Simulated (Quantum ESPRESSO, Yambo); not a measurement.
## A GW run on BaTiO3 (P4mm) in Yambo, with inputs changed

What do changed inputs do to GW on BaTiO3 (P4mm)?

Main program and level: Yambo 5.3.0; PBE and many-body steps on it, plane waves.

### 1. Set-up

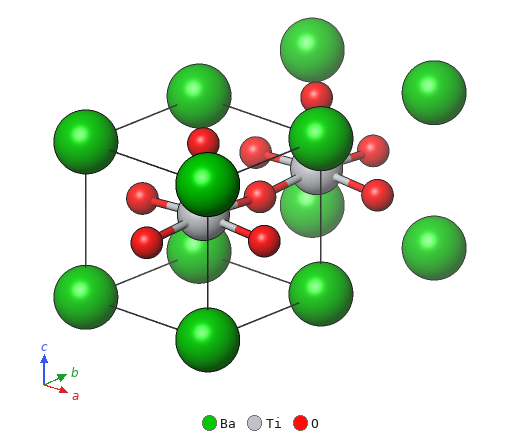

Start, viewed from a free direction; barium green, titanium light grey, oxygen red. 1×2×1 cells are drawn. Some periodic images of atoms are drawn too.

As a file:

```cif
data_structure
_symmetry_space_group_name_H-M 'P4mm'
_symmetry_Int_Tables_number 99
_cell_length_a 3.9905
_cell_length_b 3.9905
_cell_length_c 4.0230
_cell_angle_alpha 90.000
_cell_angle_beta 90.000
_cell_angle_gamma 90.000
_cell_volume 64.06
loop_
_atom_site_label
_atom_site_type_symbol
_atom_site_symmetry_multiplicity
_atom_site_Wyckoff_symbol
_atom_site_fract_x
_atom_site_fract_y
_atom_site_fract_z
_atom_site_occupancy
Ba1 Ba 1 a 0.00000 0.00000 0.00000 1
Ti1 Ti 1 b 0.50000 0.50000 0.52200 1
O1 O 1 b 0.50000 0.50000 0.97900 1
O2 O 2 c 0.50000 0.00000 0.48800 1
```

The cell and positions come from the Crystallography Open Database and are kept as given unless a step says otherwise. Spin-orbit coupling is left out unless a step names it.

### 2. Base

This step: Yambo 5.3.0; G0W0 on PBE, plane waves, norm-conserving pseudopotentials.

Now the one-shot GW correction: screening in the RPA, then the self-energy of the levels asked for.

File gw1.in:

```
HF_and_locXC
gw0
dyson
ppa
em1d
rim_cut
RandQpts= 1000000
RandGvec= 1 RL
EXXRLvcs= 76 Ry
VXCRLvcs= 304 Ry
Chimod= "HARTREE"
% BndsRnXp
 1 | 139 |
%
NGsBlkXp= 12.5 Ry
% LongDrXp
 1 | 1 | 1 |
%
% GbndRnge
 1 | 139 |
%
DysSolver= "n"
ExtendOut
PPAPntXp= 27.21138 eV
% QPkrange
 18 | 18 | 19 | 22 |
 1 | 1 | 19 | 22 |
%
```

Started as:

```bash
$ OMP_NUM_THREADS=1 mpirun -n 4 yambo -F gw1.in -J gw1 -C gw1 > gw1.log
```

Log:

```text
 Yambo, version 5.3.0

 [02] CORE Variables Setup
 =========================

  [... cell, symmetries and grids as in the set-up ...]

  [02.05] Energies & Occupations
  ==============================

  [X] === General ===
  [X] Electronic Temperature                        :  0.000000  0.000000 [eV K]
  [X] Bosonic    Temperature                        :  0.000000  0.000000 [eV K]
  [X] Finite Temperature mode                       : no
  [X] El. density                                   :  0.62439E+24 [cm-3]
  [X] Fermi Level                                   :  10.49564 [eV]

  [X] === Gaps and Widths ===
  [X] Conduction Band Min                           :  1.851171 [eV]
  [X] Valence Band Max                              :  0.000000 [eV]
  [X] Filled Bands                                  :  20
  [X] Empty Bands                                   :   21  139
  [X] Direct Gap                                    :  2.221732 [eV]
  [X] Direct Gap localized at k                     :  1
  [X] Indirect Gap                                  :  1.851171 [eV]
  [X] Indirect Gap between kpts                     :  18   1
  [X] Last valence band width                       :  0.967689 [eV]
  [X] 1st conduction band width                     :  2.396446 [eV]

 [03] Transferred momenta grid and indexing
 ==========================================

 IBZ Q-points                                      :  18
 BZ  Q-points                                      :   64

 K/Q-points units:
 rlu = crystal or reduced units; cc = cartesian coordinates; iku = interal k-units

 Q [ 1]         [rlu]:  0.000000  0.000000  0.000000
 Q [ 2]         [rlu]:  0.000000  0.000000  0.250000
 Q [ 3]         [rlu]:  0.000000  0.000000 -0.500000
 Q [ 4]         [rlu]:  0.000000  0.250000  0.000000
 Q [ 5]         [rlu]:  0.000000  0.250000  0.250000
 Q [ 6]         [rlu]:  0.000000  0.250000 -0.500000
 Q [ 7]         [rlu]:  0.000000 -0.500000  0.000000
 Q [ 8]         [rlu]:  0.000000 -0.500000  0.250000
 Q [ 9]         [rlu]:  0.000000 -0.500000 -0.500000
 Q [10]         [rlu]:  0.250000  0.250000  0.000000
     [... 6 further rows ...]
 Q [17]         [rlu]: -0.500000 -0.500000  0.250000
 Q [18]         [rlu]: -0.500000 -0.500000 -0.500000

 [04] Coloumb potential Random Integration (RIM)
 ===============================================

  [04.01] RIM initialization
  ==========================

  * Diagonal components only detected *

  8 x (sBL volume)        :  0.071722 [a.u.]
  sBZ random points       :  1000000
  Points outside the sBZ  :   7992674
  RL volume               :  0.573772 [a.u.]
  Integrated volume       :  0.574298 [a.u.]

  [04.02] RIM integrals
  =====================

  Gamma point sphere radius             :  0.075365 [a.u.]
  Points outside the sphere             :   799811
  [Int_sBZ(q=0) 1/q^2]*(Vol_sBZ)^(-1/3) =:  7.678270
                                 should be <:  7.795600

  Summary of Coulomb integrals for non-metallic bands |Q|[au] RIM/Bare

  Q [1] 0.100000E-4 0.984949 * Q [2] 0.206618 1.046119
  Q [4] 0.208303 1.052505 * Q [5] 0.293396 1.049018
  Q [10] 0.294585 1.050977 * Q [11] 0.359821 1.035731
  Q [3] 0.413236 1.019402 * Q [7] 0.416606 1.019496
  Q [6] 0.462768 1.018035 * Q [8] 0.465029 1.017337
  Q [13] 0.465780 1.017829 * Q [12] 0.507488 1.016008
  Q [14] 0.509551 1.015385 * Q [9] 0.586792 1.011894
  Q [16] 0.589170 1.011790 * Q [15] 0.622667 1.010825
  Q [17] 0.624350 1.010447 * Q [18] 0.719643 1.008389

 [05] Dipoles
 ============

  [05.01] Setup: observables and procedures
  =========================================

  [WARNING] [x,Vnl] slows the Dipoles computation. To neglect it rename the ns.kb_pp file

 [06] Dynamic Dielectric Matrix (PPA)
 ====================================

 [WR./gw1//ndb.pp]---------------------------------------------------------------
  Brillouin Zone Q/K grids (IBZ/BZ)                :   18   64   18   64
  RL vectors                                       :   5983 [WF]
  Coulomb cutoff potential                         : none
[...]
X matrix size                                    :  313
  X band range                                     :    1  139
  X e/h energy range                               : -1.000000 -1.000000 [eV]
  X Time ordering                                  : R
  X Hxc Kernel                                     : HARTREE
  X Drude frequency                                :  0.000000  0.000000
  X poles                                          :  100.0000 [o/o]
  RL vectors in the sum                            :   5983
  [r,Vnl] included                                 : yes
  Field direction                                  :  0.577350E-5  0.577350E-5  0.577350E-5
  BZ energy Double Grid                            : no
  BZ energy DbGd points                            : 0
  BZ Q point size factor                           : -1.000000
  X Optical Averaged directions                    : none

 [07] Local Exchange-Correlation + Non-Local Fock
 ================================================

 [VXC] Plane waves :   38715
 [EXS] Plane waves :   4897

 QP @ state[ 1 ] K range:  1  1
 QP @ state[ 1 ] b range:  19  22
 QP @ state[ 2 ] K range:  18  18
 QP @ state[ 2 ] b range:  19  22

 [xc] Functional : Perdew, Burke & Ernzerhof(X)+Perdew, Burke & Ernzerhof(C)
 [xc] LIBXC used to calculate xc functional
  PP Number of Atomic Species                      :  3
  NLCC RL compoments                               :   38715
  PP Number of Atomic Species                      :  3
  NLCC RL compoments                               :   38715

 [xc] E_xc :  -21.67922 [Ha]
      E_xc :  -43.35844 [Ry]

  Local XC kind (lXC) : Perdew, Burke & Ernzerhof(X)+Perdew, Burke & Ernzerhof(C)
  Non-Local XC kind (nlXC) : Hartree-Fock

  Corrections @ K [1] :  [eV]
 <19|nlXC|19> = -24.43203  0.28826E-17 <19|lXC|19> = -20.00498  0.18882E-15
 <20|nlXC|20> = -24.43194  0.16872E-17 <20|lXC|20> = -20.00498  0.000000
 <21|nlXC|21> = -11.39897 -0.43573E-17 <21|lXC|21> = -18.77475  0.000000
 <22|nlXC|22> = -12.09059 -0.35782E-17 <22|lXC|22> = -19.06032 -0.94408E-16

  Corrections @ K [18] :  [eV]
 <19|nlXC|19> = -24.90329 -0.76263E-17 <19|lXC|19> = -19.96286  0.23012E-15
 <20|nlXC|20> = -24.96123  0.17645E-17 <20|lXC|20> = -20.00654 -0.18882E-15
 <21|nlXC|21> = -13.09652 -0.56800E-18 <21|lXC|21> = -21.85265 -0.18882E-15
 <22|nlXC|22> = -13.21928 -0.12515E-18 <22|lXC|22> = -21.85358  0.18882E-15

  [07.01] Hartree-Fock occupations report
  =======================================

  [Hartree-Fock] === General ===
  [Hartree-Fock] Electronic Temperature             :  0.000000  0.000000 [eV K]
  [Hartree-Fock] Bosonic    Temperature             :  0.000000  0.000000 [eV K]
  [Hartree-Fock] Finite Temperature mode            : no
  [Hartree-Fock] El. density                        :  0.62439E+24 [cm-3]
  [Hartree-Fock] Fermi Level                        :  10.49564 [eV]

  [Hartree-Fock] === Gaps and Widths ===
  [Hartree-Fock] Conduction Band Min                :  1.925171 [eV]
  [Hartree-Fock] Valence Band Max                   : -0.036277 [eV]
  [Hartree-Fock] Filled Bands                       :  20
  [Hartree-Fock] Empty Bands                        :   21  139
  [Hartree-Fock] Direct Gap                         :  2.473257 [eV]
  [Hartree-Fock] Direct Gap localized at k          :  2
  [Hartree-Fock] Indirect Gap                       :  1.961449 [eV]
  [Hartree-Fock] Indirect Gap between kpts          :  17   2
  [Hartree-Fock] Last valence band width            :  4.918408 [eV]
  [Hartree-Fock] 1st conduction band width          :  11.07858 [eV]

 [08] Dyson equation: Newton solver
 ==================================

  [08.01] G0W0 (W PPA)
  ====================

  [  GW  ] Bands range     :    1  139
  [GW/PPA] G damping       :  0.100000 [eV]

  QP @ state[ 1 ] K range:  1  1
  QP @ state[ 1 ] b range:  19  22
  QP @ state[ 2 ] K range:  18  18
  QP @ state[ 2 ] b range:  19  22

   Sc/G bands                                       :    1  139
   Sc/G damping                                     :  0.100000 ev
   Sc bands terminator                              : no
   Sx RL components                                 :   4897

   QP @ state[ 1 ] K range                          :  1  1
   QP @ state[ 1 ] b range                          :  19  22
   QP @ state[ 2 ] K range                          :  18  18
   QP @ state[ 2 ] b range                          :  19  22
   GF energies kind                                 : Perdew, Burke & Ernzerhof(X)+Perdew, Burke & Ernzerhof(C)
   GF WF`s kind                                     : Perdew, Burke & Ernzerhof(X)+Perdew, Burke & Ernzerhof(C)
   Xs energies kind                                 : Perdew, Burke & Ernzerhof(X)+Perdew, Burke & Ernzerhof(C)
   Xs WF`s kind                                     : Perdew, Burke & Ernzerhof(X)+Perdew, Burke & Ernzerhof(C)

 [11] Game Over & Game summary
```

It took 8.1 min on 4 MPI ranks of Arm Neoverse V1, shared host; peak memory 2.2 GiB; 32 min of CPU time.

Numbers from this step:

| Item | Value |
| --- | --- |
| G0W0 gap on the points computed | 3.335 eV |
| starting gap on the mesh | 1.851 eV |
| k of the valence top | -0.5, -0.5, -0.5 |
| k of the conduction bottom | 0, 0, 0 |
| least direct G0W0 gap on the computed points | 3.720 eV |
| Z at the valence top | 0.7629 |
| Z at the conduction bottom | 0.7781 |

The gap on the mesh goes from 1.85 eV to 3.33 eV, a correction of +1.48 eV.

### 3. Pole fitted at another frequency

gw2.in, as its differences from gw1.in of step 2:

```diff
@@ -23,3 +23,3 @@
 ExtendOut
-PPAPntXp= 27.21138 eV
+PPAPntXp= 5 eV
 % QPkrange
```

Started as:

```bash
$ OMP_NUM_THREADS=1 mpirun -n 4 yambo -F gw2.in -J gw2 -C gw2 > gw2.log
```

Log:

```text
 Yambo, version 5.3.0

 [02] CORE Variables Setup
 =========================

  [... cell, symmetries and grids as in the set-up ...]

  [02.05] Energies & Occupations
  ==============================

  [X] === General ===
  [X] Electronic Temperature                        :  0.000000  0.000000 [eV K]
  [X] Bosonic    Temperature                        :  0.000000  0.000000 [eV K]
  [X] Finite Temperature mode                       : no
  [X] El. density                                   :  0.62439E+24 [cm-3]
  [X] Fermi Level                                   :  10.49564 [eV]

  [X] === Gaps and Widths ===
  [X] Conduction Band Min                           :  1.851171 [eV]
  [X] Valence Band Max                              :  0.000000 [eV]
  [X] Filled Bands                                  :  20
  [X] Empty Bands                                   :   21  139
  [X] Direct Gap                                    :  2.221732 [eV]
  [X] Direct Gap localized at k                     :  1
  [X] Indirect Gap                                  :  1.851171 [eV]
  [X] Indirect Gap between kpts                     :  18   1
  [X] Last valence band width                       :  0.967689 [eV]
  [X] 1st conduction band width                     :  2.396446 [eV]

 [03] Transferred momenta grid and indexing
 ==========================================

 IBZ Q-points                                      :  18
 BZ  Q-points                                      :   64

 K/Q-points units:
 rlu = crystal or reduced units; cc = cartesian coordinates; iku = interal k-units

 Q [ 1]         [rlu]:  0.000000  0.000000  0.000000
 Q [ 2]         [rlu]:  0.000000  0.000000  0.250000
 Q [ 3]         [rlu]:  0.000000  0.000000 -0.500000
[...]
[Hartree-Fock] El. density                        :  0.62439E+24 [cm-3]
  [Hartree-Fock] Fermi Level                        :  10.49564 [eV]

  [Hartree-Fock] === Gaps and Widths ===
  [Hartree-Fock] Conduction Band Min                :  1.925171 [eV]
  [Hartree-Fock] Valence Band Max                   : -0.036277 [eV]
  [Hartree-Fock] Filled Bands                       :  20
  [Hartree-Fock] Empty Bands                        :   21  139
  [Hartree-Fock] Direct Gap                         :  2.473257 [eV]
  [Hartree-Fock] Direct Gap localized at k          :  2
  [Hartree-Fock] Indirect Gap                       :  1.961449 [eV]
  [Hartree-Fock] Indirect Gap between kpts          :  17   2
  [Hartree-Fock] Last valence band width            :  4.918408 [eV]
  [Hartree-Fock] 1st conduction band width          :  11.07858 [eV]

 [08] Dyson equation: Newton solver
 ==================================

  [08.01] G0W0 (W PPA)
  ====================

  [  GW  ] Bands range     :    1  139
  [GW/PPA] G damping       :  0.100000 [eV]

  QP @ state[ 1 ] K range:  1  1
  QP @ state[ 1 ] b range:  19  22
  QP @ state[ 2 ] K range:  18  18
  QP @ state[ 2 ] b range:  19  22

   Sc/G bands                                       :    1  139
   Sc/G damping                                     :  0.100000 ev
   Sc bands terminator                              : no
   Sx RL components                                 :   4897

   QP @ state[ 1 ] K range                          :  1  1
   QP @ state[ 1 ] b range                          :  19  22
   QP @ state[ 2 ] K range                          :  18  18
   QP @ state[ 2 ] b range                          :  19  22
   GF energies kind                                 : Perdew, Burke & Ernzerhof(X)+Perdew, Burke & Ernzerhof(C)
   GF WF`s kind                                     : Perdew, Burke & Ernzerhof(X)+Perdew, Burke & Ernzerhof(C)
   Xs energies kind                                 : Perdew, Burke & Ernzerhof(X)+Perdew, Burke & Ernzerhof(C)
   Xs WF`s kind                                     : Perdew, Burke & Ernzerhof(X)+Perdew, Burke & Ernzerhof(C)

 [11] Game Over & Game summary
```

Elapsed: 8 min, on 4 MPI ranks; peak memory 2.1 GiB; 32 min of CPU time.

Numbers from this step:

* G0W0 gap on the points computed: 3.230 eV
* starting gap on the mesh: 1.851 eV
* k of the valence top: -0.5, -0.5, -0.5
* k of the conduction bottom: 0, 0, 0
* least direct G0W0 gap on the computed points: 3.603 eV
* Z at the valence top: 0.6959
* Z at the conduction bottom: 0.7167

Against G0W0 in Yambo (4×4×4 mesh, 139 bands, screening to 170.1 eV, Godby-Needs plasmon pole), the gap moves by −0.104 eV.

### 4. Field direction

gw3.in, as its differences from gw2.in of step 3:

```diff
@@ -16,3 +16,3 @@
 % LongDrXp
- 1 | 1 | 1 |
+ 0 | 0 | 1 |
 %
@@ -23,3 +23,3 @@
 ExtendOut
-PPAPntXp= 5 eV
+PPAPntXp= 27.21138 eV
 % QPkrange
```

Started as:

```bash
$ OMP_NUM_THREADS=1 mpirun -n 4 yambo -F gw3.in -J gw3 -C gw3 > gw3.log
```

Log:

```text
 Yambo, version 5.3.0

 [02] CORE Variables Setup
 =========================

  [... cell, symmetries and grids as in the set-up ...]

  [02.05] Energies & Occupations
  ==============================

  [X] === General ===
  [X] Electronic Temperature                        :  0.000000  0.000000 [eV K]
  [X] Bosonic    Temperature                        :  0.000000  0.000000 [eV K]
  [X] Finite Temperature mode                       : no
  [X] El. density                                   :  0.62439E+24 [cm-3]
[...]
QP @ state[ 1 ] b range                          :  19  22
   QP @ state[ 2 ] K range                          :  18  18
   QP @ state[ 2 ] b range                          :  19  22
   GF energies kind                                 : Perdew, Burke & Ernzerhof(X)+Perdew, Burke & Ernzerhof(C)
   GF WF`s kind                                     : Perdew, Burke & Ernzerhof(X)+Perdew, Burke & Ernzerhof(C)
   Xs energies kind                                 : Perdew, Burke & Ernzerhof(X)+Perdew, Burke & Ernzerhof(C)
   Xs WF`s kind                                     : Perdew, Burke & Ernzerhof(X)+Perdew, Burke & Ernzerhof(C)

 [11] Game Over & Game summary
```

Elapsed: 8 min, on 4 MPI ranks; peak memory 2.2 GiB.

Numbers from this step:

* G0W0 gap on the points computed: 3.357 eV
* starting gap on the mesh: 1.851 eV
* k of the valence top: -0.5, -0.5, -0.5
* k of the conduction bottom: 0, 0, 0
* least direct G0W0 gap on the computed points: 3.742 eV

Against G0W0 in Yambo (4×4×4 mesh, 139 bands, screening to 170.1 eV, Godby-Needs plasmon pole), the gap moves by +0.022 eV.

(Part 1 of 2 ends here.)

[Paths, hosts, dates, memory and timing lines, banners, echoed tables and standing remarks are left out of the program output.]

[Logs are printed without paths, hosts, clocks, repeated set-up lines and the standing remarks that a program may print on its own settings, such as how far it seeks lower states.]

[Runs of the session that timed out or met a known fault of the program may be left out.]

[Hosts, paths, dates, database ids (printed as entryN), source tags and the programs' standing remarks are cut or masked in the printed files.]

[This study's Quantum ESPRESSO runs used version 7.5.]
